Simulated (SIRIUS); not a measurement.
## Electronic structure of Co in real space

Input

```
{
  "control": {
    "processing_unit": "cpu",
    "std_evp_solver_name": "lapack",
    "gen_evp_solver_name": "lapack",
    "verbosity": 2,
    "print_forces": true,
    "ortho_rf": true,
    "use_second_variation": true,
    "rmt_max": 3.0,
    "num_bands_to_print": 24,
    "save_wf": true
  },
  "parameters": {
    "electronic_structure_method": "full_potential_lapwlo",
    "xc_functionals": ["XC_GGA_X_PBE", "XC_GGA_C_PBE"],
    "core_relativity": "dirac",
    "valence_relativity": "iora",
    "num_fv_states": 32,
    "smearing": "fermi_dirac",
    "smearing_width": 0.0018374661,
    "pw_cutoff": 21,
    "gk_cutoff": 4.0,
    "lmax_apw": 10,
    "lmax_rho": 8,
    "lmax_pot": 8,
    "num_mag_dims": 1,
    "auto_rmt": 0,
    "ngridk": [12, 12, 7],
    "shiftk": [0, 0, 0],
    "num_dft_iter": 80,
    "energy_tol": 1e-07,
    "density_tol": 1e-05,
    "use_symmetry": true
  },
  "settings": {"tol_ne": 1e-10},
  "iterative_solver": {"type": "exact"},
  "mixer": {"type": "anderson", "beta": 0.4, "max_history": 8},
  "unit_cell": {
    "lattice_vectors": [[4.7004383835, 0.0, 0.0], [-2.3502191917, 4.070699049, 0.0], [0.0, 0.0, 7.6785043265]],
    "atom_types": ["Co"],
    "atom_files": {"Co": "Co.json"},
    "atoms": {
      "Co": [
        [0.3333333333, 0.6666666667, 0.740139, 0.0, 0.0, 2.0],
        [0.6666666667, 0.3333333333, 0.259861, 0.0, 0.0, 2.0]
      ]
    }
  }
}
```

Launched as:

```sh
OMP_NUM_THREADS=1 sirius.scf --input=sirius_start.json --output=start.json
OMP_NUM_THREADS=1 sirius.scf --input=sirius.json --output=output.json --task=1
```

Below, planes, directions and counts refer to the conventional cell (a = 2.49 Å, b = 2.49 Å, c = 4.06 Å, α = 90.00°, β = 90.00°, γ = 120.00°).

Space group P-3m1; a structure from a database of computed crystals, not necessarily the ambient phase; not relaxed (largest force 0.5 eV/Å); spin-polarised.

These are results of SIRIUS, Kohn-Sham DFT of a periodic cell, PBE, all-electron FP-LAPW, not measurements.

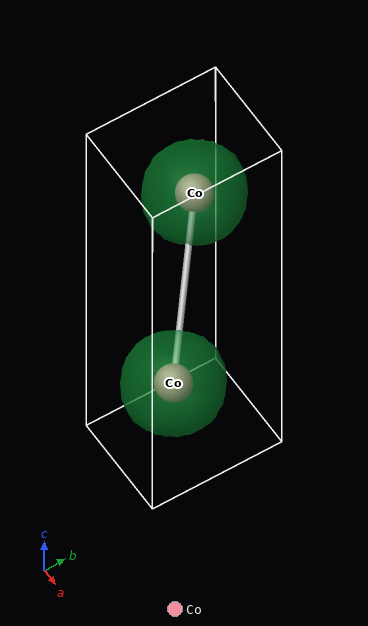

Figure 1. Isosurface of the magnetisation density (up minus down) at +0.3 e/Å³ (green), seen at an oblique angle. Sticks mark near contacts.

Which atoms carry the moments, and with what signs?

The spin density sits on Co: +1.7 μB (×2) in one cell of 2 atoms: parallel moments (a ferromagnetic arrangement) in this solution. The cell of the calculation (2 atoms) carries 3.3 μB of net spin moment.

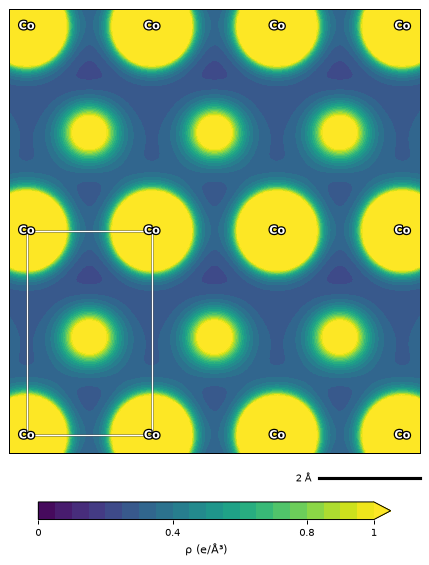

Figure 2. Electron density on the (010) plane of the conventional cell.

Read the bonding off the picture.

- The section cuts through Co sites.
- Atoms just off the plane (Co, 0.7 Å away) can leave unmarked features too.
- Co–Co (2.49 Å): the density is about 0.34 e/Å³ at the midpoint.
- Between the atoms the lowest density in this plane is 0.24 e/Å³.

The PBE single point behind this (2 atoms in its input) took 2 min (wall time) on one thread of Arm Neoverse V1. The host was shared, so the time is rough.
